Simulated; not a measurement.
Consider AlRu (Pm-3m), space group Pm-3m.

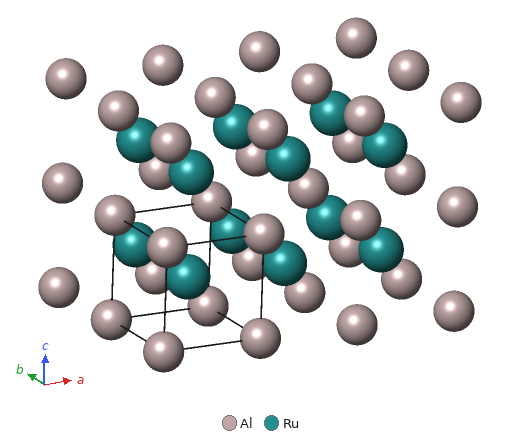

The structure (aluminium light grey, ruthenium teal). 3×2×2 cells are drawn. Some periodic images of atoms are drawn too.

The structure is cubic, space group Pm-3m (No. 221). Conventional cell: a = 2.976 Å, b = 2.976 Å, c = 2.976 Å, α = 90.00°, β = 90.00°, γ = 90.00°. Nearest to Al lie 8 Ru at 2.58 Å. Nearest to Ru lie 8 Al at 2.58 Å. Farther neighbours are not listed.

```xyz
2
Lattice="2.9760 0.0000 0.0000 0.0000 2.9760 0.0000 0.0000 0.0000 2.9760" Properties=species:S:1:pos:R:3 pbc="T T T"
Al    0.0000    0.0000    0.0000
Ru    1.4880    1.4880    1.4880
```

Method: DFT PBEsol, scalar-relativistic, plane waves, PAW; PAW set soft_1. Settings: cutoff 420 eV, 16×16×16 k-mesh, 4×4×4 q-mesh, Methfessel-Paxton occupations, smearing width 0.2 eV, PAW set soft 1. With no gap, or one that is small against the smearing, the frequencies hang on the k mesh and the smearing, most of all near Kohn anomalies. The phonon runs are without spin polarisation, although the cell has an odd electron count. The PAW files were made for PBE and serve the other functionals too.

Interpolated from a 4×4×4 q mesh.

Q: Predict the phonon branches.

With 2 atoms in the cell there are 6 branches, three of them acoustic and zero at Γ. The masses differ by a factor of 3.7 (Ru against Al): the 3 top branches, three for each Al, split off, and on this path no mode lies between 214 and 283 cm⁻¹. The highest branch reaches 361 cm⁻¹ on this path, at M. No branch goes imaginary on this path.

The phonon branches at the labelled points (cm⁻¹):

```tsv
point	branch 1	branch 2	branch 3	branch 4	branch 5	branch 6
Γ	0	0	0	322	322	322
X	164	164	214	294	294	335
M	105	105	195	283	361	361
Γ	0	0	0	322	322	322
R	179	179	179	342	342	342
X	164	164	214	294	294	335
jump to R	179	179	179	342	342	342
M	105	105	195	283	361	361
```

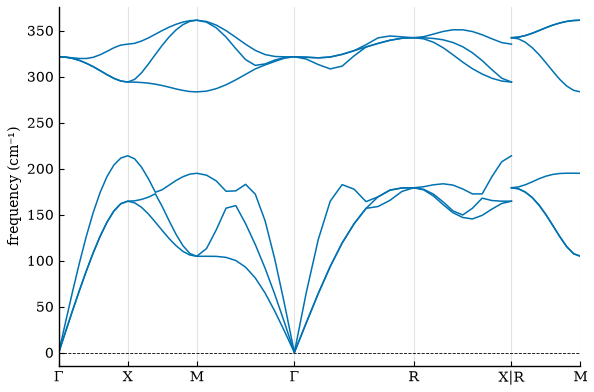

Phonon branches along the path.

Measured cost: 4.4 min on 4 threads of Arm Neoverse V1, shared host (DFPT phonons, PBEsol, AlRu, 2 atoms, k-mesh 16×16×16, cutoff 420 eV, q-mesh 4×4×4).

[Logs are printed without paths, hosts, clocks, repeated set-up lines and the standing remarks that a program may print on its own settings, such as how far it seeks lower states.]

[Hosts, paths, dates, database ids (printed as entryN), source tags and the programs' standing remarks are cut or masked in the printed files.]
